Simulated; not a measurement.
## LiAl₆Cu₄: single-point calculation

System: LiAl₆Cu₄ (defect cell, 11 atoms in the cell).
Method: DFT PBEsol, scalar-relativistic, plane waves, PAW, PAW set soft_1, no spin polarisation.

The structure derives from a Materials Project entry. Figures and captions count atoms from 1; the log counts them from 0 in places.

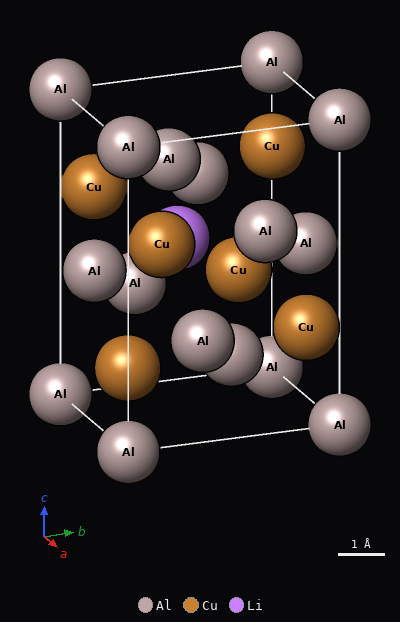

The structure as given in the input (spheres-only view of the cell of the calculation, seen at an oblique angle). An atom can appear more than once, as a periodic image.

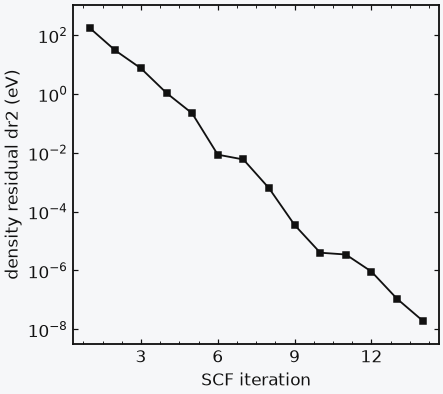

Convergence of the self-consistent field: density residual dr2 against the SCF iteration. The residual falls at every step.

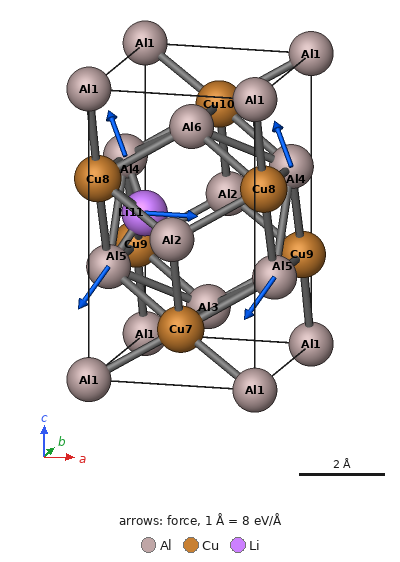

Forces on the atoms as blue arrows (ball-and-stick view of the cell of the calculation, seen slightly off an axis; atoms are numbered from 1 in the order of the input); the smallest are left out. The largest act on Li11 (10.62 eV/Å); Al5 (10.21 eV/Å); Al4 (10.20 eV/Å). The geometry is not a stationary point of this energy.

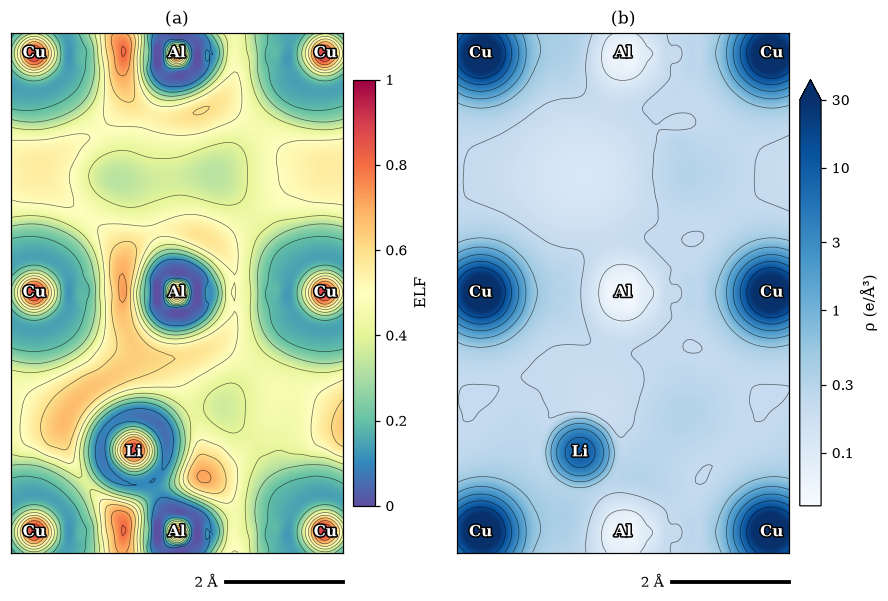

(a) ELF; (b) valence charge density (pseudo) on the (101) plane of the calculation cell. Atoms in the plane: Al, Cu and Li. Li–Al (1.55 Å): ρ at the midpoint is about 0.25 e/Å³; the ELF is about 0.10 at the midpoint; no localised pair between them. Li–Cu (2.19 Å): ρ at the midpoint is about 0.42 e/Å³; the ELF is about 0.35 at the midpoint (no localised pair between them). Al–Cu (2.45 Å): ρ at the midpoint is about 0.33 e/Å³; the ELF is about 0.50 at the midpoint; no shared electron pair. Al–Cu (2.54 Å): ρ is about 0.26 e/Å³ halfway; the ELF is about 0.40 at the midpoint; no shared electron pair. Away from the nuclei the density in this plane falls to 0.12 e/Å³ at its lowest. The strong features right at Cu and Li lie inside the PAW spheres (semicore, d or f shells) and say nothing about bonding. The fields are those of the smooth PAW valence density.

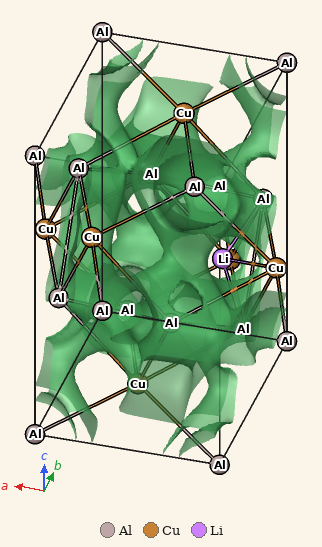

Isosurface of the ELF at 0.5 (green), seen at an oblique angle. Only the valence region is drawn (cores and ρ < 0.01 e/Å³ removed). Sticks mark near contacts. The outline is the calculation cell. Along the contacts the grid gives the following. Li–Al (1.55 Å): the ELF is about 0.10 at the midpoint; no localised pair between them. Li–Cu (2.19 Å): the ELF is about 0.35 at the midpoint; no localised pair between them.

The input that produced these results follows, with the program's output.

Input:
```yaml
crystal:
  lattice:
    - [-4.0986257031, 0.0, 0.0]
    - [0.0, 0.0, -4.9819853884]
    - [0.0, -7.0990279589, 0.0]
  atoms:
    - { symbol: Al, position: [0.0, 1.0, 0.0] }
    - { symbol: Al, position: [0.5, 1.0, 0.5] }
    - { symbol: Al, position: [0.5, 0.6484631524, 0.1666666667] }
    - { symbol: Al, position: [0.0, 0.6484631524, 0.6666666667] }
    - { symbol: Al, position: [0.0, 0.3515368476, 0.3333333333] }
    - { symbol: Al, position: [0.5, 0.3515368476, 0.8333333333] }
    - { symbol: Cu, position: [0.5, 0.1576574106, 0.1666666667] }
    - { symbol: Cu, position: [0.0, 0.1576574106, 0.6666666667] }
    - { symbol: Cu, position: [0.0, 0.8423425894, 0.3333333333] }
    - { symbol: Cu, position: [0.5, 0.8423425894, 0.8333333333] }
    - { symbol: Li, position: [0.1666666667, 0.4999279917, 0.5] }
basis:
  ecutwfc: 420
kpoints:
  mp_grid: { grid: [8, 6, 4] }
hamiltonian:
  xc: pbesol
  pseudopotentials: { kind: paw, paw: { folder: soft_1 } }
scf:
  occupations: { method: gaussian, width: 0.15 }
output:
  forces: true
  stress: true
  eigenvalues: true
  write_density: true
  write_potential: true
  elf: true
  volumetric_format: npy
```

Command:
```bash
dft run input.yaml --threads 4 --pin off --max-ram 8192MiB --backend cpu --events-out ev --progress --plain --runs-dir out
```

The program's output:
```
Warning: [file] the record states the generating functional pbe (its physics header spells it `PBE`), which answers neither for hamiltonian.xc's functional nor for the pbesol family's — results may be inconsistent (PPs are generated against a specific XC)
Warning: [file] the record states the generating functional pbe (its physics header spells it `PBE`), which answers neither for hamiltonian.xc's functional nor for the pbesol family's — results may be inconsistent (PPs are generated against a specific XC)
Warning: [file] the record states the generating functional pbe (its physics header spells it `PBE`), which answers neither for hamiltonian.xc's functional nor for the pbesol family's — results may be inconsistent (PPs are generated against a specific XC)
Engine: dft, aarch64-unknown-linux-gnu
Pseudopotentials: kind: paw
Pseudopotential: Al, paw, valence charge 3, recommended cutoff 420 eV (normal), [file]
Pseudopotential: Cu, paw, valence charge 19, recommended cutoff 420 eV (normal), [file]
Pseudopotential: Li, paw, valence charge 3, recommended cutoff 420 eV (normal), [file]
Functional definition: PBEsol
  exchange = pbesol_x
  correlation = pbesol_c
Crystal: 11 atoms, lattice volume = 144.957 Å³
Basis set: ecut = 420 eV, 2803 PW (Γ), exchange–correlation on 60×72×96 points (8 copies of the dense FFT grid, shifted against one another)
Bands: 60, of which v1, the nominal top of the filled ones, is band 49 counted from 1 (48 counted from 0)
Symmetry: 1 space group operations
Space group: P1 (ITA 1), of the structure as read, at distance tolerance 5.3e-5 Å
k-points: 100 of 192 (time reversal used)
Non-local potential: Al, projectors of the file, l = 0: 2, l = 1: 2, l = 2: 1
Non-local potential: Cu, projectors of the file, l = 0: 3, l = 1: 2, l = 2: 3, l = 3: 1
Non-local potential: Li, projectors of the file, l = 0: 3, l = 1: 2, l = 2: 1
PAW form: soft (Blöchl's): semilocal exchange-correlation on the pseudo side does not see the compensation charge
PAW frozen core: Al, regenerated for the run's functional, and the local potential with it (the file was generated under x = pbe(κ = 0.804, μ = 0.2195149727645171), c = pbe(β = 0.06672455060314922))
PAW frozen core: Cu, regenerated for the run's functional, and the local potential with it (the file was generated under x = pbe(κ = 0.804, μ = 0.2195149727645171), c = pbe(β = 0.06672455060314922))
PAW one-centre angular grid: Al, 110 points (default); XC on 64 Gauss nodes
PAW one-centre angular grid: Cu, 590 points (default); XC on 64 Gauss nodes
PAW one-centre angular grid: Li, 110 points (default); XC on 64 Gauss nodes
Initial density: superposition of atomic densities (chi_scale 0.1, normalization cell, long waves kept (reshape's long-wave potential 0.05 eV rms))
Initial wavefunctions: pseudopotential atomic-orbital guess
Functional: x = pbesol(κ = 0.804, μ = 0.12345679012345678), c = pbesol(β = 0.046)
SCF iter   1: F=—  HF=-29717.559641 eV  |F-HF|=—  |Δ(HF+E_count)|=         —  Δρ=3.91e-1  dr2=1.76e2  ethr=3.10e-3  ⟨swp⟩=9.9  Hψ=29466  notcnv=0
preconditioner: auto → Kerker (q_TF=auto, 2.552 Å⁻¹)  [metal: Δε(μ)=0.005 eV  Ē_g=6.315 eV  σ=0.150 eV  W_gap=0.02  n_scr=38 (ndim 8)  ℏωp=24.5 eV  f_vac=0.000  D(μ)=4.83/eV (n_scr^D=36)]
SCF iter   2: F=—  HF=-29703.902773 eV  |F-HF|=—  |Δ(HF+E_count)|=    1.37e1  Δρ=1.38e-1  dr2=3.02e1  ethr=3.10e-3  ⟨swp⟩=3.0  Hψ=13114  notcnv=0  defer=386
SCF iter   3: F=—  HF=-29700.560678 eV  |F-HF|=—  |Δ(HF+E_count)|=    3.34e0  Δρ=6.70e-2  dr2=7.46e0  ethr=3.10e-3  ⟨swp⟩=3.2  Hψ=10698  notcnv=0  defer=416
SCF iter   4: F=—  HF=-29699.638257 eV  |F-HF|=—  |Δ(HF+E_count)|=   9.22e-1  Δρ=2.20e-2  dr2=1.08e0  ethr=3.10e-3  ⟨swp⟩=2.4  Hψ=9398  notcnv=0  defer=400
SCF iter   5: F=—  HF=-29699.545674 eV  |F-HF|=—  |Δ(HF+E_count)|=   9.26e-2  Δρ=1.39e-2  dr2=2.20e-1  ethr=1.12e-3  ⟨swp⟩=2.1  Hψ=8972  notcnv=0  defer=423
SCF iter   6: F=—  HF=-29699.484422 eV  |F-HF|=—  |Δ(HF+E_count)|=   6.13e-2  Δρ=2.76e-3  dr2=8.66e-3  ethr=2.27e-4  ⟨swp⟩=2.0  Hψ=8732  notcnv=0  defer=422
SCF iter   7: F=—  HF=-29699.486416 eV  |F-HF|=—  |Δ(HF+E_count)|=   1.99e-3  Δρ=1.85e-3  dr2=5.95e-3  ethr=8.92e-6  ⟨swp⟩=2.0  Hψ=8769  notcnv=0  defer=422
SCF iter   8: F=—  HF=-29699.485355 eV  |F-HF|=—  |Δ(HF+E_count)|=   1.06e-3  Δρ=6.45e-4  dr2=6.29e-4  ethr=6.13e-6  ⟨swp⟩=2.3  Hψ=8173  notcnv=0  defer=422
SCF iter   9: F=—  HF=-29699.485283 eV  |F-HF|=—  |Δ(HF+E_count)|=   7.16e-5  Δρ=1.11e-4  dr2=3.52e-5  ethr=6.49e-7  ⟨swp⟩=2.2  Hψ=8219  notcnv=0  defer=422
SCF iter  10: F=—  HF=-29699.485290 eV  |F-HF|=—  |Δ(HF+E_count)|=   6.52e-6  Δρ=5.65e-5  dr2=4.02e-6  ethr=3.62e-8  ⟨swp⟩=2.0  Hψ=10496  notcnv=0  defer=422
SCF iter  11: F=—  HF=-29699.485222 eV  |F-HF|=—  |Δ(HF+E_count)|=   6.84e-5  Δρ=5.92e-5  dr2=3.49e-6  ethr=4.14e-9  ⟨swp⟩=2.0  Hψ=10432  notcnv=0  defer=422
SCF iter  12: F=—  HF=-29699.485221 eV  |F-HF|=—  |Δ(HF+E_count)|=   6.20e-7  Δρ=3.00e-5  dr2=9.18e-7  ethr=3.59e-9  ⟨swp⟩=2.0  Hψ=10319  notcnv=0  defer=422
SCF iter  13: F=—  HF=-29699.485221 eV  |F-HF|=—  |Δ(HF+E_count)|=   1.04e-7  Δρ=9.31e-6  dr2=1.09e-7  ethr=9.47e-10  ⟨swp⟩=2.0  Hψ=8080  notcnv=0  defer=422
SCF iter  14: F=-29699.485221 eV  HF=-29699.485221 eV  |F-HF|=2.62e-8  |Δ(HF+E_count)|=   2.60e-8  Δρ=3.17e-6  dr2=1.96e-8  ethr=1.03e-10  ⟨swp⟩=15.0  Hψ=39338  notcnv=0
SCF 1 converged in 14 iterations: F = -29699.485221 eV  dr2 = 1.96e-8
  greatest PAW one-centre occupation: 1.001 electrons in one spin orbital (limit 2), on the Li atom at site 10 (counted from 0), in its partial waves of l = 0
SCF converged after 14 iterations
Free energy (F): -29699.485221 eV
Harris-Foulkes:  -29699.485221 eV  (|F-HF|=2.62e-8)
Internal energy: -29699.455849 eV  (E = F + TS)
E sigma→0 (E₀):  -29699.470535 eV
Entropy (-TS):   -0.029371 eV (-2.670 meV/atom)
Fermi energy:    11.571801 eV
--- Per-component energies (eV) ---
  E_band       = -1903.663049
  E_kinetic    = 1225.881704
  E_local      = -24932.751354  (includes V_loc(G=0)·N_el)
  E_nonlocal   = 3583.098034
  E_hartree    = 10872.090743
  E_xc         = -519.664882
  E_vxc        = -558.896344  (∫ρ·V_xc dr)
  E_paw        = -9861.264341  (= ΣΔE_a)
  E_vpaw       = -2965.194701  (= ΣTr[D̂ρ^β])
  E_aug_tail   = 0.004402  (compensation charges beyond the density's cutoff)
  E_ewald      = -10067.789800
  E_core_change = 0.939645  (= ΣΔE_core)
  E_smearing   = -0.029371  (= −TS)
  E_closure    = -0.000000  (closes the sum)
  Σ components = -29699.485221   (vs F -29699.485221, Δ=0.00e0)
--- Forces (eV/Å), atoms counted from 1 ---
  atom   1  Al     0.00618648    -0.00003469     0.00004453
  atom   2  Al     0.27261630    -0.00010057     0.00022119
  atom   3  Al     0.10857510     0.08389710    -0.04969573
  atom   4  Al     4.71037993    -7.62615294    -4.86916325
  atom   5  Al     4.71447772     7.63297187     4.86905072
  atom   6  Al     0.10858799    -0.08390100     0.04969789
  atom   7  Cu    -0.02711142    -0.03465496     0.03010115
  atom   8  Cu     0.37746815    -0.38102456     0.27734095
  atom   9  Cu     0.37663699     0.37959335    -0.27536725
  atom  10  Cu    -0.02735525     0.03452131    -0.03012168
  atom  11  Li   -10.62049414    -0.00511147    -0.00211721
  max |Σ_I F_I| component: 3.22e-5 eV/Å
--- Stress (GPa, compression-positive) ---
        9.406328       0.005258       0.001433
        0.005258      21.378943      12.865790
        0.001433      12.865791      11.181943
  P = ⅓ Tr σ = 13.9891 GPa (139.891 kbar)
--- Band table (eV; the first three rows and the last of 100) ---
  k-point 0: bands = ["-102.4688", "-102.4683", "-102.3619", "-102.3614", "-60.0130", "-60.0126", "-59.9703", "-59.9674", "-59.9534", "-59.9480", "-59.8896", "-59.8891", "-59.8676", "-59.8635", "-59.8617", "-59.8573", "-37.6482", "0.2869", "2.6302", "3.4675", "4.9201", "5.4221", "5.6696", "6.1231", "6.2171", "6.2404", "6.5157", "6.5584", "6.6036", "6.6619", "6.9373", "6.9377", "7.0193", "7.0309", "7.0829", "7.1010", "7.3176", "7.4226", "7.4533", "7.4984", "7.6532", "7.9581", "8.3202", "8.3215", "8.9741", "10.3201", "11.0403", "11.1141", "11.4349", "11.9991", "12.6993", "13.0085", "13.5137", "14.0661", "14.2008", "15.1681", "15.6087", "15.8090", "16.0906", "16.6671"]
  k-point 1: bands = ["-102.4688", "-102.4684", "-102.3619", "-102.3614", "-60.0130", "-60.0127", "-59.9703", "-59.9675", "-59.9534", "-59.9480", "-59.8896", "-59.8891", "-59.8676", "-59.8635", "-59.8617", "-59.8573", "-37.6482", "0.4644", "1.8282", "4.3921", "5.0211", "5.4372", "5.6112", "6.1338", "6.2311", "6.2753", "6.4834", "6.5443", "6.5843", "6.6186", "6.7601", "6.8839", "6.9928", "7.0405", "7.1100", "7.1107", "7.3526", "7.4267", "7.4543", "7.4596", "7.6796", "8.0505", "8.2488", "8.5050", "8.8615", "9.8679", "10.3348", "11.0251", "11.6002", "12.2571", "12.5015", "13.5875", "14.2027", "14.5247", "14.7767", "15.0890", "15.5660", "15.7464", "15.9012", "15.9797"]
  k-point 2: bands = ["-102.4688", "-102.4683", "-102.3619", "-102.3614", "-60.0130", "-60.0126", "-59.9703", "-59.9675", "-59.9534", "-59.9480", "-59.8897", "-59.8891", "-59.8675", "-59.8635", "-59.8617", "-59.8573", "-37.6482", "0.9607", "1.0201", "5.0222", "5.3734", "5.3951", "5.4314", "6.1448", "6.3005", "6.3474", "6.3964", "6.4721", "6.4867", "6.6219", "6.6473", "6.8831", "6.9235", "7.0295", "7.1092", "7.1103", "7.2765", "7.4239", "7.4383", "7.6108", "7.8709", "8.1575", "8.3198", "8.3800", "8.5813", "9.5024", "9.5356", "11.4034", "11.7520", "12.5725", "13.1967", "13.3719", "13.9640", "14.7341", "14.8751", "15.0809", "15.3407", "15.5929", "15.9601", "16.2991"]
  k-point 99: bands = ["-102.4688", "-102.4683", "-102.3619", "-102.3614", "-60.0131", "-60.0126", "-59.9704", "-59.9675", "-59.9535", "-59.9481", "-59.8896", "-59.8890", "-59.8676", "-59.8635", "-59.8618", "-59.8574", "-37.6480", "3.6731", "4.0206", "4.0270", "4.1294", "4.4221", "4.5213", "4.9980", "5.0777", "6.1680", "6.1782", "6.5626", "6.6564", "6.6709", "6.6870", "6.7809", "6.8895", "6.8983", "6.9209", "6.9764", "6.9793", "7.2725", "7.3169", "7.4013", "7.4018", "7.4247", "7.5152", "7.9006", "8.0148", "9.4921", "9.7445", "10.8302", "11.3005", "11.7194", "12.2674", "12.3972", "12.4959", "14.9606", "16.1422", "16.6995", "16.7741", "17.0328", "17.2870", "17.6277"]
```

Key numbers:

```csv
quantity,value
outcome,converged
electrons treated,97
free energy,−29699.4852 eV
Fermi energy,11.572 eV
gap on the k-point mesh,none (metallic)
pressure,13.99 GPa
largest force (length of the vector),10.620 eV/Å
hardware,"4 threads of Arm Neoverse V1, 24 GiB of memory available, shared host"
wall time,47 s (CPU time 3.1 min)
peak memory,0.89 GiB
```

The program warns: the PAW datasets were made with another functional.
